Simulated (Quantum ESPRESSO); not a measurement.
# X-ray absorption near the Si K edge of OsSi with and without a core hole

OsSi (space group Pm3̄m, No. 221), a = 2.938 Å. The nearest neighbours of the Si atom in question are eight Os at 2.54 Å and six Si at 2.94 Å. The Si K edge was computed with LDA in Quantum ESPRESSO's XSpectra, from dipole transitions into the empty bands. Each line is drawn as a Lorentzian of 0.4 eV half width that widens to 1.75 eV at 25 eV.

Both curves are for the same site and scaled to the same mean over the first 18 eV, so a change of the whole doesn't show. Each counts energy from its own Fermi level.

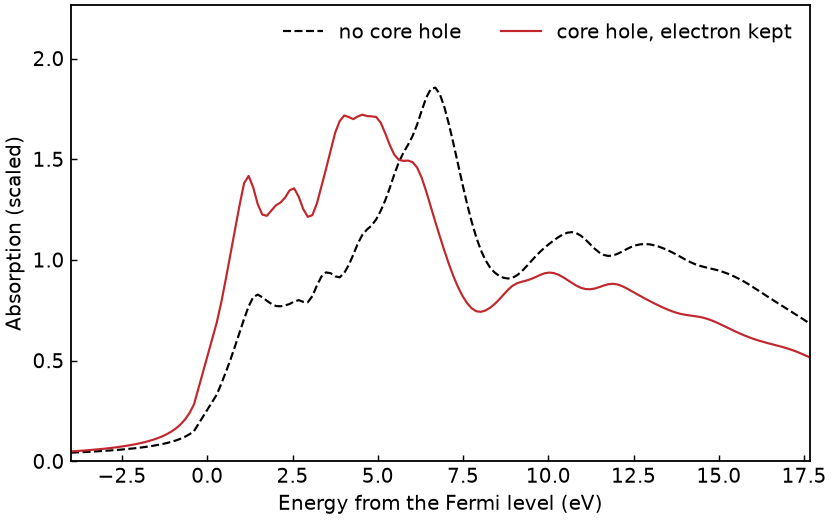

With the hole, the first 6 eV of the scaled curve hold 1.5 times the weight that they hold without it. Point by point the curves differ by up to 42 % of the greatest height. One expects this: the hole pulls the empty states of its own atom down. The holes repeat every 5.9 Å, close enough that they may still act on each other. At the upper end the intensity may be too low, as the partial waves used there are incomplete. The structure is taken as given: this run doesn't tell whether it is the form that the compound takes at room conditions.

Run times and hardware (LDA, SiOs, cutoff 54 Ry), all on 4 MPI ranks of Arm Neoverse V2, shared host:

| program | run | atoms | k-mesh | core hole | wall time |
| --- | --- | --- | --- | --- | --- |
| Quantum ESPRESSO's pw.x | SCF | 2 | 9×9×9 | – | 2.3 s |
| Quantum ESPRESSO's xspectra.x | absorption spectrum | 2 | 10×10×10 | – | 17 s |
| Quantum ESPRESSO's pw.x | SCF | 16 | 5×5×5 | XCH | 63 s |
| Quantum ESPRESSO's xspectra.x | absorption spectrum | 16 | 5×5×5 | XCH | 4.8 min |

Each time is that of one step. Some steps read the files of earlier runs, which need not all be listed here.

[This study's Quantum ESPRESSO runs used version 7.5.]
